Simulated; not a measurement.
LaAg: single-point calculation

The run: single-point calculation of LaAg (P4/mmm, 2 atoms in the cell). Method and program: DFT LDA, scalar-relativistic, plane waves, PAW, no spin polarisation.

The structure derives from a Materials Project entry. Figures and captions count atoms from 1; the log counts them from 0 in places.

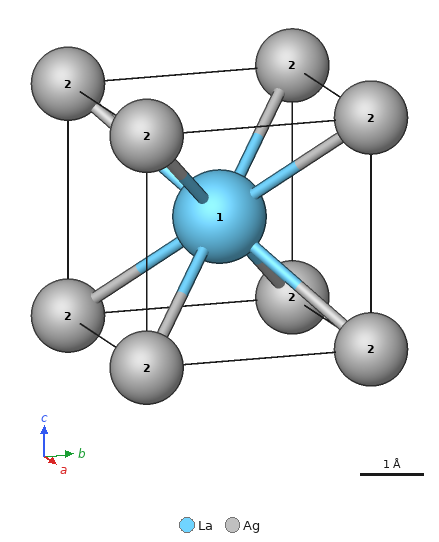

*The input geometry (ball-and-stick view of the cell of the calculation, seen slightly off an axis; atoms are numbered from 1 in the order of the input).*

Input
```yaml
crystal:
  lattice:
    - [3.80798897, 0.0, 0.0]
    - [0.0, 3.80798897, 0.0]
    - [0.0, 0.0, 3.81828074]
  atoms:
    - { symbol: La, position: [0.5, 0.5, 0.5] }
    - { symbol: Ag, position: [0.0, 0.0, 0.0] }
basis:
  ecutwfc: 420
  fft_grid_basis: typed
kpoints:
  mp_grid: { grid: [10, 10, 10] }
hamiltonian:
  xc: lda
  pseudopotentials: { kind: paw }
scf:
  occupations: { method: gaussian, width: 0.05 }
output:
  forces: true
  stress: true
  eigenvalues: true
  bader: true
  write_density: true
  volumetric_format: npy
```

Hardware: 1 thread of Arm Neoverse N1, 98 GiB of memory available, shared host.

Launch command:
```bash
dft run input.yaml --threads 1 --pin off --max-ram 2560MiB --backend cpu --events-out ev --progress --plain --runs-dir out
```

Log
```
Engine: dft, aarch64-unknown-linux-gnu
Pseudopotentials: kind: paw
Pseudopotential: La, paw, valence charge 11, recommended cutoff 420 eV (normal), La.paw
Pseudopotential: Ag, paw, valence charge 19, recommended cutoff 420 eV (normal), Ag.paw
Functional definition: SPW92
  exchange = slater_x
  correlation = pw_c
Crystal: 2 atoms, lattice volume = 55.368 Å³
Basis set: ecut = 420 eV, 1045 PW (Γ)
Bands: 19, of which v1, the nominal top of the filled ones, is band 15 counted from 1 (14 counted from 0)
Symmetry: 16 space group operations
Space group: P4/mmm (ITA 123), of the structure as read, at distance tolerance 3.8e-5 Å
k-points: 126 of 1000
Non-local potential: La, projectors of the file, l = 0: 3, l = 1: 2, l = 2: 2, l = 3: 3
Non-local potential: Ag, projectors of the file, l = 0: 3, l = 1: 2, l = 2: 2, l = 3: 1
PAW form: soft (Blöchl's): semilocal exchange-correlation on the pseudo side does not see the compensation charge
PAW frozen core: La, regenerated for the run's functional, and the local potential with it (the file was generated under x = pbe(κ = 0.804, μ = 0.2195149727645171), c = pbe(β = 0.06672455060314922))
PAW frozen core: Ag, regenerated for the run's functional, and the local potential with it (the file was generated under x = pbe(κ = 0.804, μ = 0.2195149727645171), c = pbe(β = 0.06672455060314922))
PAW one-centre angular grid: La, 590 points (default); XC on 64 Gauss nodes
PAW one-centre angular grid: Ag, 590 points (default); XC on 64 Gauss nodes
Initial density: superposition of atomic densities (neutral atoms: chi_scale 0, normalization atom), corrected by the library's trained network
Initial wavefunctions: pseudopotential atomic-orbital guess
Functional: x = slater, c = lda
SCF iter   1: F=—  HF=-13534.669381 eV  |F-HF|=—  |Δ(HF+E_count)|=         —  Δρ=8.48e-3  dr2=2.75e-2  ethr=1.77e-3  ⟨swp⟩=3.4  Hψ=9276  notcnv=0
preconditioner: auto → Kerker (q_TF=auto, 2.463 Å⁻¹)  [metal: Δε(μ)=0.008 eV  Ē_g=8.670 eV  σ=0.050 eV  W_gap=0.09  n_scr=18 (ndim 8)  ℏωp=22.3 eV  f_vac=0.000  D(μ)=2.00/eV (n_scr^D=18)]
SCF iter   2: F=—  HF=-13534.662389 eV  |F-HF|=—  |Δ(HF+E_count)|=   6.99e-3  Δρ=3.50e-3  dr2=4.98e-3  ethr=9.16e-5  ⟨swp⟩=2.1  Hψ=5659  notcnv=0  defer=10
SCF iter   3: F=—  HF=-13534.661048 eV  |F-HF|=—  |Δ(HF+E_count)|=   1.34e-3  Δρ=1.71e-3  dr2=1.65e-3  ethr=1.66e-5  ⟨swp⟩=2.0  Hψ=2882  notcnv=0  defer=10
SCF iter   4: F=—  HF=-13534.660412 eV  |F-HF|=—  |Δ(HF+E_count)|=   6.36e-4  Δρ=2.45e-4  dr2=7.09e-5  ethr=5.49e-6  ⟨swp⟩=2.2  Hψ=3880  notcnv=0  defer=10
SCF iter   5: F=—  HF=-13534.660387 eV  |F-HF|=—  |Δ(HF+E_count)|=   2.53e-5  Δρ=6.04e-5  dr2=1.59e-6  ethr=2.36e-7  ⟨swp⟩=2.0  Hψ=3678  notcnv=0  defer=10
SCF iter   6: F=-13534.660387 eV  HF=-13534.660387 eV  |F-HF|=3.34e-9  |Δ(HF+E_count)|=   3.45e-8  Δρ=1.06e-5  dr2=5.16e-8  ethr=3.33e-10  ⟨swp⟩=6.2  Hψ=13532  notcnv=0
SCF 1 converged in 6 iterations: F = -13534.660387 eV  dr2 = 5.16e-8
  greatest PAW one-centre occupation: 1.003 electrons in one spin orbital (limit 2), on the Ag atom at site 1 (counted from 0), in its partial waves of l = 0
```

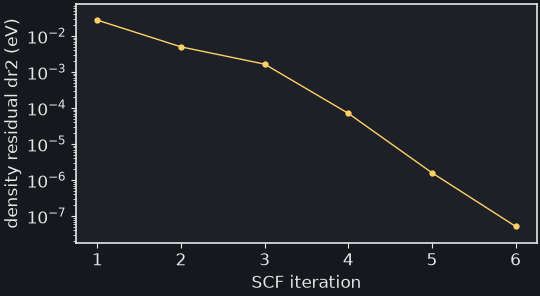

*Convergence of the self-consistent field: density residual dr2 against the SCF iteration.*

The residual falls at every step.

```
SCF converged after 6 iterations
Free energy (F): -13534.660387 eV
Harris-Foulkes:  -13534.660387 eV  (|F-HF|=3.34e-9)
Internal energy: -13534.657775 eV  (E = F + TS)
E sigma→0 (E₀):  -13534.659081 eV
Entropy (-TS):   -0.002612 eV (-1.306 meV/atom)
Fermi energy:    12.531816 eV
--- Per-component energies (eV) ---
  E_band       = -361.922075
  E_kinetic    = 718.284221
  E_local      = -3369.824366  (includes V_loc(G=0)·N_el)
  E_nonlocal   = 184.269545
  E_hartree    = 1483.072218
  E_xc         = -321.528720
  E_vxc        = -381.336419  (∫ρ·V_xc dr)
  E_paw        = -9013.390270  (= ΣΔE_a)
  E_vpaw       = -479.454290  (= ΣTr[D̂ρ^β])
  E_aug_tail   = 0.000252  (compensation charges beyond the density's cutoff)
  E_ewald      = -3216.588179
  E_core_change = 1.047524  (= ΣΔE_core)
  E_smearing   = -0.002612  (= −TS)
  E_closure    = 0.000000  (closes the sum)
  Σ components = -13534.660387   (vs F -13534.660387, Δ=0.00e0)
--- Forces (eV/Å), atoms counted from 1 ---
  atom   1  La     0.00000000    -0.00000000    -0.00000000
  atom   2  Ag     0.00000000    -0.00000000    -0.00000000
  max |Σ_I F_I| component: 1.50e-29 eV/Å
--- Stress (GPa, compression-positive) ---
       -4.387293       0.000000       0.000000
        0.000000      -4.387293      -0.000000
        0.000000      -0.000000      -4.449229
  P = ⅓ Tr σ = -4.4079 GPa (-44.079 kbar)
--- Band table (eV; the first three rows and the last of 126) ---
  k-point 0: bands = ["-79.5648", "-43.0877", "-43.0871", "-43.0871", "-20.5934", "-3.9192", "-3.9120", "-3.9120", "7.3338", "7.3922", "7.3929", "7.9950", "7.9950", "7.9995", "12.7250", "12.7348", "13.9438", "13.9491", "13.9491"]
  k-point 1: bands = ["-79.5648", "-43.0879", "-43.0871", "-43.0871", "-20.5882", "-3.9921", "-3.9071", "-3.9071", "7.4137", "7.4528", "7.4986", "7.9924", "7.9924", "8.0042", "12.7004", "12.8070", "13.8919", "13.9500", "13.9500"]
  k-point 2: bands = ["-79.5648", "-43.0885", "-43.0870", "-43.0870", "-20.5745", "-4.1767", "-3.8943", "-3.8943", "7.4692", "7.6106", "7.9591", "7.9867", "7.9867", "8.0166", "12.6338", "12.8858", "13.7572", "13.9495", "13.9495"]
  k-point 125: bands = ["-79.5646", "-43.0895", "-43.0890", "-43.0890", "-20.4333", "-4.4283", "-4.4283", "-4.4191", "7.9227", "7.9243", "7.9243", "8.3767", "8.3810", "10.9267", "10.9362", "10.9362", "12.5258", "13.9845", "13.9845"]
--- Bader charges: 2 sites ---
  site symbol  charge [e]  shift [e]
     0     La      1.1988     0.0000
     1     Ag     -1.1988     0.0000
  estimated error of the sums over rays = 2.4e-4 e
```

Results in brief

```tsv
quantity	value
outcome	converged
space group (tolerance 0.01 Å)	P4/mmm (123)
electrons treated	30
free energy	−13534.6604 eV
Fermi energy	12.532 eV
gap on the k-point mesh	none (metallic)
pressure	−4.41 GPa
largest force (length of the vector)	under 0.001 eV/Å
wall time	23 s
peak memory	0.39 GiB
```
